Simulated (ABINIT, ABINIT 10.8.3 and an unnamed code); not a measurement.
## Do two plane-wave codes agree on NaF (Villiaumite)?

Aim: repeat a many-body step on NaF (Villiaumite) in a second program.

Program: ABINIT 10.8.3 and the unnamed code. Level of theory: PBE and many-body steps on it, plane waves. Results are calculated unless marked as measured.

The database entry behind the starting cell differs from later determinations by our own check (0.1 to 0.3 % short, probably kX units), so it need not match the best structure at ambient conditions.

## 1. The structure

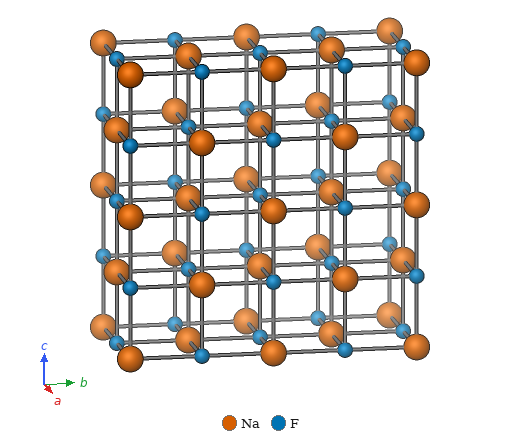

The cell as given, slightly off an axis (sodium orange, fluorine blue). 1×2×2 cells are drawn. This picture shows the conventional cell, with its axes. Some periodic images of atoms are drawn too.

The cell and positions come from the Crystallography Open Database and are kept as given unless a step says otherwise.

## 2. Empty states on the mesh, 6×6×6 mesh, 463 bands

This step: ABINIT 10.8.3; DFT, PBE, plane waves, norm-conserving pseudopotentials.

The sums over transitions need many empty states on a uniform mesh; this step solves for them.

run.abi

```
acell 3*1.0 Angstrom
rprim 
  0.000000000000 2.310000000000 2.310000000000
  2.310000000000 0.000000000000 2.310000000000
  2.310000000000 2.310000000000 0.000000000000
ntypat 2
znucl 11 9
natom 2
typat 1 2
xred 
  0.000000000000 0.000000000000 0.000000000000
  0.500000000000 0.500000000000 0.500000000000
pp_dirpath "pseudos"
pseudos "Na.upf, F.upf"
ecut 38
ngkpt 6 6 6
nshiftk 1
shiftk 0 0 0
kptopt 1
chksymbreak 0
irdden 1
istwfk *1
nband 463
prtvol 0
optdriver 6
gwr_task "HDIAGO"
paral_kgb 0
occopt 1
indata_prefix "in"
outdata_prefix "out"
tmpdata_prefix "tmp"
```

Started as:

```sh
> OMP_NUM_THREADS=1 mpirun -n 4 abinit run.abi > log
```

The log of the run:

```text
.Version 10.8.3 of ABINIT. v10.8.2 released Aug 2026.

 Symmetries : space group Fm -3 m (#225); Bravais cF (face-center cubic)
[... echo of the input left out ...]
== DATASET  1 ==================================================================
-   mpi_nproc: 4, omp_nthreads: 1 (-1 if OMP is not activated)

--- !DatasetInfo
iteration_state: {dtset: 1, }
dimensions: {natom: 2, nkpt: 16, mband: 463, nsppol: 1, nspinor: 1, nspden: 1, mpw: 1874, }
cutoff_energies: {ecut:  38.0, pawecutdg:  -1.0, }
[...]
Direct band gap semiconductor
 Fundamental gap:     6.390 (eV)
   VBM:    -1.330 (eV) at k: [ 0.0000E+00,  0.0000E+00,  0.0000E+00]
   CBM:     5.060 (eV) at k: [ 0.0000E+00,  0.0000E+00,  0.0000E+00]
 Direct gap:         6.390 (eV) at k: [ 0.0000E+00,  0.0000E+00,  0.0000E+00]

== END DATASET(S) ==============================================================
================================================================================

 -outvars: echo values of variables after computation  --------
           etotal      0.0000000000E+00
            nband         463
             nkpt          16
          spgroup         225
 [... the other variables as echoed above ...]

 Calculation completed.
```

Run time: 19 s. Hardware: 4 MPI ranks of Intel Xeon Platinum 8488C (Sapphire Rapids), shared host; peak memory 1.1 GiB; 74 s of CPU time.

This step gave:

```
gap                                                           : 6.390 eV
k of the valence top                                          : 0, 0, 0
k of the conduction bottom                                    : 0, 0, 0
least direct gap                                              : 6.390 eV
k points computed                                             : 16
lowest point of the top converged band, above the valence top : 391.3185 eV
```

On this mesh the gap is 6.390 eV.

The density comes from a self-consistent run that is not shown.

## 3. Screening, 6×6×6 mesh, 190 bands, screening to 283 eV

The RPA dielectric matrix is built and inverted for each q.

This step: RPA screening on PBE, plane waves, norm-conserving pseudopotentials.

Changes to run.abi since step 2:

```diff
@@ -20,10 +20,11 @@
 chksymbreak 0
-irdden 1
 istwfk *1
-nband 463
-prtvol 0
-optdriver 6
-gwr_task "HDIAGO"
-paral_kgb 0
 occopt 1
+irdwfk 1
+optdriver 3
+nband 190
+ecuteps 10.4
+inclvkb 2
+awtr 1
+symchi 1
 indata_prefix "in"
```

The log of the run:

```text
.Version 10.8.3 of ABINIT. v10.8.2 released Aug 2026.

 Symmetries : space group Fm -3 m (#225); Bravais cF (face-center cubic)
[... echo of the input left out ...]
== DATASET  1 ==================================================================
-   mpi_nproc: 4, omp_nthreads: 1 (-1 if OMP is not activated)

--- !DatasetInfo
iteration_state: {dtset: 1, }
dimensions: {natom: 2, nkpt: 16, mband: 190, nsppol: 1, nspinor: 1, nspden: 1, mpw: 1874, }
cutoff_energies: {ecut:  38.0, pawecutdg:  -1.0, }
electrons: {nelect:   1.60000000E+01, charge:   0.00000000E+00, occopt:   1.00000000E+00, tsmear:   1.00000000E-02, }

 SCREENING: Calculation of the susceptibility and dielectric matrices

 Based on a program developped by R.W. Godby, V. Olevano, G. Onida, and L. Reining.
 Incorporated in ABINIT by V. Olevano, G.-M. Rignanese, and M. Torrent.
.Using double precision arithmetic ; gwpc =  8

[... cell and pseudopotentials left out ...]
--------------------------------------------------------------------------------

 ==== K-mesh for the wavefunctions ====
 Number of points in the irreducible wedge :    16
[... list of points left out ...]
 Together with 48 symmetry operations and time-reversal symmetry
 yields   216 points in the full Brillouin Zone.

 ==== Q-mesh for the screening function ====
 Number of points in the irreducible wedge :    16
[... list of points left out ...]
 Together with 48 symmetry operations and time-reversal symmetry
 yields   216 points in the full Brillouin Zone.

 setmesh: FFT mesh size selected  =    25x   25x   25
          total number of points  =        15625

 vcoul_init : cutoff-mode = AUXILIARY_FUNCTION
 q-points for optical limit:   1
     1)      0.000010    0.000020    0.000030

- screening: taking advantage of time-reversal symmetry
- Maximum band index for partially occupied states nbvw = 8
- Remaining bands to be divided among processors   nbcw = 182
- Number of bands treated by each node ~45

 Number of electrons calculated from density =   16.0000; Expected =   16.0000
 average of density, n =  0.096174
 r_s =    1.3540
 omega_plasma =   29.9147 [eV]

 calculating chi0 at frequencies [eV] :
  1    0.000000E+00    0.000000E+00
  2    0.000000E+00    2.991468E+01

--------------------------------------------------------------------------------
  q-point number  1        q = ( 0.000000, 0.000000, 0.000000) [r.l.u.]
--------------------------------------------------------------------------------
[... chi0 elements left out ...]
 For q-point:  0.000010 0.000020 0.000030
  dielectric constant =   1.7986
  dielectric constant without local fields =   1.9010

  Average fulfillment of the sum rule on Im[epsilon] for q-point    1 :     83.19  [%]
[... wings left out ...]
  q-point number  2        q = ( 0.166667, 0.000000, 0.000000) [r.l.u.]
--------------------------------------------------------------------------------
[... chi0 elements left out ...]
  Average fulfillment of the sum rule on Im[epsilon] for q-point    2 :     94.18  [%]

 [... 14 further q-points ...]
```

Wall time 2.5 min (4 MPI ranks); peak memory 1.4 GiB.

Numbers from this step:

* ε∞ with local fields, on this mesh, along the program's q direction: 1.799
* the same without local fields: 1.901
* plasma frequency: 29.91 eV
* plane waves in the screening matrix: 283

Local fields lower ε∞ by 5 %.

## 4. ABINIT, norm-conserving, Godby-Needs plasmon pole

The self-energy is evaluated for the states that the input lists, and the levels follow from it, in one-shot runs by the linearised quasiparticle equation.

This step: G0W0 on PBE, plane waves, norm-conserving pseudopotentials.

Changes to run.abi since step 3:

```diff
@@ -23,8 +23,15 @@
 irdwfk 1
-optdriver 3
+optdriver 4
 nband 190
+gwcalctyp 0
+ecutsigx 38
+symsigma 1
+nkptgw 1
+kptgw 
+  0.0000000000 0.0000000000 0.0000000000
+bdgw 
+  6 12
 ecuteps 10.4
-inclvkb 2
-awtr 1
-symchi 1
+irdscr 1
+ppmodel 1
 indata_prefix "in"
```

The log of the run:

```text
.Version 10.8.3 of ABINIT. v10.8.2 released Aug 2026.

 Symmetries : space group Fm -3 m (#225); Bravais cF (face-center cubic)
[... echo of the input left out ...]
== DATASET  1 ==================================================================
-   mpi_nproc: 4, omp_nthreads: 1 (-1 if OMP is not activated)

--- !DatasetInfo
iteration_state: {dtset: 1, }
dimensions: {natom: 2, nkpt: 16, mband: 190, nsppol: 1, nspinor: 1, nspden: 1, mpw: 1874, }
cutoff_energies: {ecut:  38.0, pawecutdg:  -1.0, }
electrons: {nelect:   1.60000000E+01, charge:   0.00000000E+00, occopt:   1.00000000E+00, tsmear:   1.00000000E-02, }

 SIGMA: Calculation of the GW corrections

 Based on a program developped by R.W. Godby, V. Olevano, G. Onida, and L. Reining.
 Incorporated in ABINIT by V. Olevano, G.-M. Rignanese, and M. Torrent.
.Using double precision arithmetic ; gwpc =  8

[... cell and pseudopotentials left out ...]
--------------------------------------------------------------------------------

 ==== K-mesh for the wavefunctions ====
 Number of points in the irreducible wedge :    16
[... list of points left out ...]
 Together with 48 symmetry operations and time-reversal symmetry
 yields   216 points in the full Brillouin Zone.

 ==== Q-mesh for screening function ====
 Number of points in the irreducible wedge :    16
[... list of points left out ...]
 Together with 48 symmetry operations and time-reversal symmetry
 yields   216 points in the full Brillouin Zone.

 vcoul_init : cutoff-mode = AUXILIARY_FUNCTION
 q-points for optical limit:   1
     1)      0.000010    0.000020    0.000030
 setmesh: FFT mesh size selected  =    36x   36x   36
          total number of points  =        46656

 Number of electrons calculated from density =   16.0000; Expected =   16.0000
 average of density, n =  0.096174
 r_s =    1.3540
 omega_plasma =   29.9147 [eV]

 === KS Band Gaps ===
  >>>> For spin  1
   Minimum direct gap =   6.3895 [eV], located at k-point      :   0.0000  0.0000  0.0000
   Fundamental gap    =   6.3895 [eV], Top of valence bands at :   0.0000  0.0000  0.0000
                                       Bottom of conduction at :   0.0000  0.0000  0.0000
 SIGMA fundamental parameters:
 PLASMON POLE MODEL  1
 number of plane-waves for SigmaX                 1837
 number of plane-waves for SigmaC and W            283
 number of plane-waves for wavefunctions          1837
 number of bands                                   190
 number of independent spin polarizations            1
 number of spinorial components                      1
 number of k-points in IBZ                          16
 number of q-points in IBZ                          16
 number of symmetry operations                      48
 number of k-points in BZ                          216
 number of q-points in BZ                          216
 number of frequencies for dSigma/dE                 9
 frequency step for dSigma/dE [eV]                0.25
 number of omega for Sigma on real axis              0
 max omega for Sigma on real axis  [eV]           0.00
 zcut for avoiding poles [eV]                     0.10

 EPSILON^-1 parameters (SCR file):
 dimension of the eps^-1 matrix on file            283
 dimension of the eps^-1 matrix used               283
 number of plane-waves for wavefunctions          1837
 number of bands                                   190
 number of q-points in IBZ                          16
 number of frequencies                               2
 number of real frequencies                          1
 number of imag frequencies                          1

 matrix elements of self-energy operator (all in [eV])

 Perturbative Calculation

--- !SelfEnergy_ee
iteration_state: {dtset: 1, }
kpoint     : [   0.000,    0.000,    0.000, ]
spin       : 1
KS_gap     :    6.390
QP_gap     :   10.637
Delta_QP_KS:    4.248
data: !SigmaeeData |
     Band     E0 <VxcDFT>   SigX SigC(E0)      Z dSigC/dE  Sig(E)    E-E0       E
        6  -1.330 -22.508 -30.235   4.215   0.823  -0.215 -25.397  -2.889  -4.219
        7  -1.330 -22.508 -30.235   4.215   0.823  -0.215 -25.397  -2.889  -4.219
        8  -1.330 -22.508 -30.235   4.215   0.823  -0.215 -25.397  -2.889  -4.219
        9   5.060  -9.465  -5.324  -2.639   0.904  -0.106  -8.107   1.359   6.419
       10  17.827  -7.169  -2.170  -3.234   0.902  -0.108  -5.576   1.593  19.420
       11  17.827  -7.169  -2.170  -3.234   0.902  -0.108  -5.576   1.593  19.420
       12  17.827  -7.169  -2.170  -3.234   0.902  -0.108  -5.576   1.593  19.420

== END DATASET(S) ==============================================================
================================================================================

 -outvars: echo values of variables after computation  --------
           etotal      0.0000000000E+00
            nband         190
             nkpt          16
          spgroup         225
 [... the other variables as echoed above ...]

 Calculation completed.
```

Wall time 18 s (4 MPI ranks); peak memory 1.5 GiB; 73 s of CPU time.

Numbers from this step:

| Quantity | Value |
| --- | --- |
| G0W0 gap on the points computed | 10.64 eV |
| starting gap on the mesh | 6.390 eV |
| k of the valence top | 0, 0, 0 |
| k of the conduction bottom | 0, 0, 0 |
| Z at the valence top | 0.823 |
| Z at the conduction bottom | 0.904 |
| least direct G0W0 gap on the computed points | 10.64 eV |

The gap on the mesh goes from 6.39 eV to 10.64 eV, a correction of +4.25 eV.

## 5. Screening, 6×6×6 mesh, 190 bands, screening to 283 eV

This step: RPA screening on PBE, plane waves, norm-conserving pseudopotentials.

Changes to run.abi since step 4:

```diff
@@ -23,15 +23,14 @@
 irdwfk 1
-optdriver 4
+optdriver 3
 nband 190
-gwcalctyp 0
-ecutsigx 38
-symsigma 1
-nkptgw 1
-kptgw 
-  0.0000000000 0.0000000000 0.0000000000
-bdgw 
-  6 12
 ecuteps 10.4
-irdscr 1
-ppmodel 1
+inclvkb 2
+awtr 1
+symchi 1
+gwcalctyp 2
+nfreqre 16
+freqremax 40 eV
+nfreqim 8
+spmeth 1
+nomegasf 120
 indata_prefix "in"
```

The log of the run:

```text
.Version 10.8.3 of ABINIT. v10.8.2 released Aug 2026.

 Symmetries : space group Fm -3 m (#225); Bravais cF (face-center cubic)
[... echo of the input left out ...]
== DATASET  1 ==================================================================
-   mpi_nproc: 4, omp_nthreads: 1 (-1 if OMP is not activated)

--- !DatasetInfo
iteration_state: {dtset: 1, }
dimensions: {natom: 2, nkpt: 16, mband: 190, nsppol: 1, nspinor: 1, nspden: 1, mpw: 1874, }
cutoff_energies: {ecut:  38.0, pawecutdg:  -1.0, }
electrons: {nelect:   1.60000000E+01, charge:   0.00000000E+00, occopt:   1.00000000E+00, tsmear:   1.00000000E-02, }

 SCREENING: Calculation of the susceptibility and dielectric matrices

 Based on a program developped by R.W. Godby, V. Olevano, G. Onida, and L. Reining.
 Incorporated in ABINIT by V. Olevano, G.-M. Rignanese, and M. Torrent.
.Using double precision arithmetic ; gwpc =  8

[... cell and pseudopotentials left out ...]
--------------------------------------------------------------------------------

 ==== K-mesh for the wavefunctions ====
 Number of points in the irreducible wedge :    16
[... list of points left out ...]
 Together with 48 symmetry operations and time-reversal symmetry
 yields   216 points in the full Brillouin Zone.

 ==== Q-mesh for the screening function ====
 Number of points in the irreducible wedge :    16
[... list of points left out ...]
 Together with 48 symmetry operations and time-reversal symmetry
 yields   216 points in the full Brillouin Zone.

 setmesh: FFT mesh size selected  =    25x   25x   25
          total number of points  =        15625

 vcoul_init : cutoff-mode = AUXILIARY_FUNCTION
 q-points for optical limit:   1
     1)      0.000010    0.000020    0.000030

- screening: taking advantage of time-reversal symmetry
- Maximum band index for partially occupied states nbvw = 8
- Remaining bands to be divided among processors   nbcw = 182
- Number of bands treated by each node ~45

 Number of electrons calculated from density =   16.0000; Expected =   16.0000
 average of density, n =  0.096174
 r_s =    1.3540
 omega_plasma =   29.9147 [eV]

 calculating chi0 at frequencies [eV] :
  1    0.000000E+00    0.000000E+00
  2    2.666667E+00    0.000000E+00
  3    5.333333E+00    0.000000E+00
[...]
23    0.000000E+00    7.618748E+01
 24    0.000000E+00    1.072728E+02

--------------------------------------------------------------------------------
  q-point number  1        q = ( 0.000000, 0.000000, 0.000000) [r.l.u.]
--------------------------------------------------------------------------------
[... chi0 elements left out ...]
  [... further frequencies ...]

 No. of calculated frequencies >  15, stop printing
 For q-point:  0.000010 0.000020 0.000030
  dielectric constant =   1.8073
  dielectric constant without local fields =   1.9109

  Average fulfillment of the sum rule on Im[epsilon] for q-point    1 :     83.20  [%]
[... wings left out ...]
  q-point number  2        q = ( 0.166667, 0.000000, 0.000000) [r.l.u.]
--------------------------------------------------------------------------------
[... chi0 elements left out ...]
  [... further frequencies ...]

 No. of calculated frequencies >  15, stop printing
  Average fulfillment of the sum rule on Im[epsilon] for q-point    2 :     94.18  [%]

 [... 14 further q-points ...]
```

Elapsed: 8.1 min, on 4 MPI ranks; peak memory 1.7 GiB; 32 min of CPU time.

Numbers from this step:

```
ε∞ with local fields, on this mesh, along the program's q direction : 1.807
the same without local fields                                       : 1.911
plasma frequency                                                    : 29.91 eV
plane waves in the screening matrix                                 : 283
```

[end of part 1 of 2]

[Paths, hosts, dates, memory and timing lines, banners, echoed tables and standing remarks are left out of the program output.]

[Logs are printed without paths, hosts, clocks, repeated set-up lines and the standing remarks that a program may print on its own settings, such as how far it seeks lower states.]

[Runs of the session that timed out or met a known fault of the program may be left out.]

[Hosts, paths, dates, database ids (printed as entryN), source tags and the programs' standing remarks are cut or masked in the printed files.]

[G0W0 gaps are taken among the corrected bands and points alone; a level outside them can change the order at an edge.]

[Where the unnamed code stands beside ABINIT at settings called matched, ABINIT's density can come from a denser mesh and the files from another edition; pairs whose starting gaps differed by over 0.03 eV were left out, so agreement reads better than it is.]
